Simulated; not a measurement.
# Charge states of F_i in LiF

An F interstitial, placed in a void with 8 neighbours (F_i) in LiF (Fm3̄m), in a supercell of 54 atoms, by PBEsol. Zero on the horizontal axis is the valence edge.

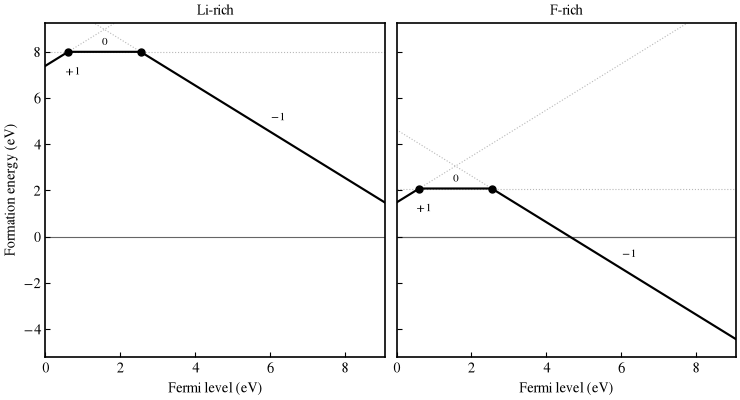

From the valence edge to the conduction edge the lowest charge state goes +1 → 0 → −1. The transition levels are ε(+1/0) = 0.60 eV and ε(0/−1) = 2.54 eV, counted from the valence edge. Going from Li-rich to F-rich conditions lowers all formation energies by 5.91 eV and leaves the transition levels where they are. Dotted lines continue the other charge states. Under F-rich conditions the energy falls below zero for some positions of the Fermi level, where the crystal would take up the defect by itself. Each limit is set by that element alone; where another compound of these elements is stable, the true range is narrower. Charge states from +1 to −1 were run. Only this site was run; in some charge states another one may be lower. Charged states carry corrections for the periodic images and the potential's zero, of up to 0.50 eV. The gap of 9.06 eV is that of PBEsol, which is as a rule too small; with a hybrid functional levels can move by an eV or more too.

Unless a measurement is named, the values are calculated.

Measured cost of this study's runs, whether or not they are used above, all on 4 threads of AMD EPYC 7R13 (Zen 3), shared host:

| run | level | formula | atoms | charge | k-mesh | cutoff | runs | wall time |
| --- | --- | --- | --- | --- | --- | --- | --- | --- |
| relaxation of atoms | PBEsol | Li27F28 | 55 | -1 | 1×1×1 | 420 eV | 1 | 20 s |
| relaxation of atoms | PBEsol, spin-polarised | Li27F28 | 55 | 0 | 1×1×1 | 420 eV | 1 | 71 s |
| relaxation of atoms | PBEsol | Li27F28 | 55 | +1 | 1×1×1 | 420 eV | 1 | 85 s |
| relaxation of atoms | PBEsol, spin-polarised | Li27F28 | 55 | +1 | 1×1×1 | 420 eV | 1 | 2.6 min |
| SCF and bands | PBEsol | LiF | 2 | 0 | 3×3×3 | 420 eV | 1 | 0.74 s |
| SCF, from a saved state | PBEsol | Li27F28 | 55 | -1 | 2×2×2 | 420 eV | 1 | 24 s |
| SCF, from a saved state | PBEsol, spin-polarised | Li27F28 | 55 | 0 | 2×2×2 | 420 eV | 3 | 49 to 80 s each |
| SCF and fields at the nuclei, from a saved state | PBEsol, spin-polarised | Li27F28 | 55 | 0 | 2×2×2 | 420 eV | 1 | 65 s |
| SCF, from a saved state | PBEsol | Li27F28 | 55 | +1 | 2×2×2 | 420 eV | 1 | 21 s |
| SCF and fields at the nuclei, from a saved state | PBEsol, spin-polarised | Li27F28 | 55 | +1 | 2×2×2 | 420 eV | 1 | 56 s |
| SCF and bands | PBEsol | LiF | 2 | 0 | 6×6×6 | 420 eV | 1 | 0.86 s |
| place-levels (post-processing) | PBEsol | Li27F28 | 55 | 0 | – | – | 1 | 0.5 s |

Each time is that of one step. Some steps read the files of earlier runs, which need not all be listed here.
